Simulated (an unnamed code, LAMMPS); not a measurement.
## Ca2+ FSI- in a fluorinated ether (TTE) and sulfolane at 330 K (167 atoms): a reference run and its variants

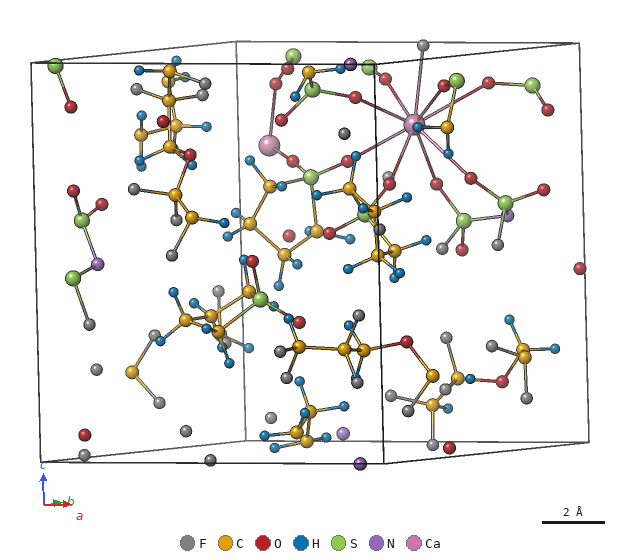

The cell (fluorine grey, carbon orange, oxygen red, hydrogen blue, sulfur green, nitrogen purple, calcium pink). Bonds to atoms that aren't drawn are left out. Some periodic images of atoms are drawn too.

Density of this cell: 1.59 g/cm³. The cell holds 167 atoms: 32 F, 35 C, 29 O, 52 H, 13 S, 4 N and 2 Ca. Cell: a = 12.977 Å, b = 12.977 Å, c = 12.977 Å, α = 90.0°, β = 90.0°, γ = 90.0°. 3 a fluorinated ether (TTE), 5 sulfolane, 2 Ca2+, 4 FSI- placed at random, at 1.59 g/cm³; overlaps pushed apart, then 10 ps at 550 K with divalent ions of Li, Roberts, Chakravorty and Merz (J. Chem. Theory Comput. 9, 2733 (2013)); MMFF94 bonds, angles, torsions, charges and radii (Halgren, J. Comput. Chem. 17, 490 (1996)) in harmonic and 12-6 forms; charges of ions scaled by 0.8. Snapshot after 30 ps at 330 K and fixed volume.

Geometry: as built.

Reference run: Kohn-Sham DFT, PBE+D3(BJ), PAW (set soft_2), plane waves (unnamed code), cutoff 420 eV, Γ point, fixed occupations.

* r.m.s. force component: 0.9686 eV/Å
* pressure: 1.874 GPa
* gap (highest filled to lowest empty level): 4.927 eV
* SCF cycles: 11
* time: 50 s on 4 threads of Arm Neoverse V2, shared host

Variants, in no order:
A. functional r2SCAN+D3(BJ) (500 eV)
B. cutoff 300 eV
C. functional BLYP+D3(BJ)
D. cutoff 500 eV
E. k-mesh 2×2×2

**Question.** Rank the variants by how far their forces lie from the reference's, least first.

E, D, B, C, A.

```csv
variant,"Δ force, r.m.s. (meV/Å)",share of r.m.s. force (%)
E. k-mesh 2×2×2,0.352,0.0364
D. cutoff 500 eV,3.48,0.360
B. cutoff 300 eV,100,10.4
C. functional BLYP+D3(BJ),159,16.4
A. functional r2SCAN+D3(BJ) (500 eV),258,26.6
```

[Logs are printed without paths, hosts, clocks, repeated set-up lines and the standing remarks that a program may print on its own settings, such as how far it seeks lower states.]

[Hosts, paths, dates, database ids (printed as entryN), source tags and the programs' standing remarks are cut or masked in the printed files.]

[The MMFF94 radii named for the starting cell were scaled by 0.96; in molecules described by MMFF94, hydrogen bound to N, O or S took a small fixed 12-6 site in their place.]
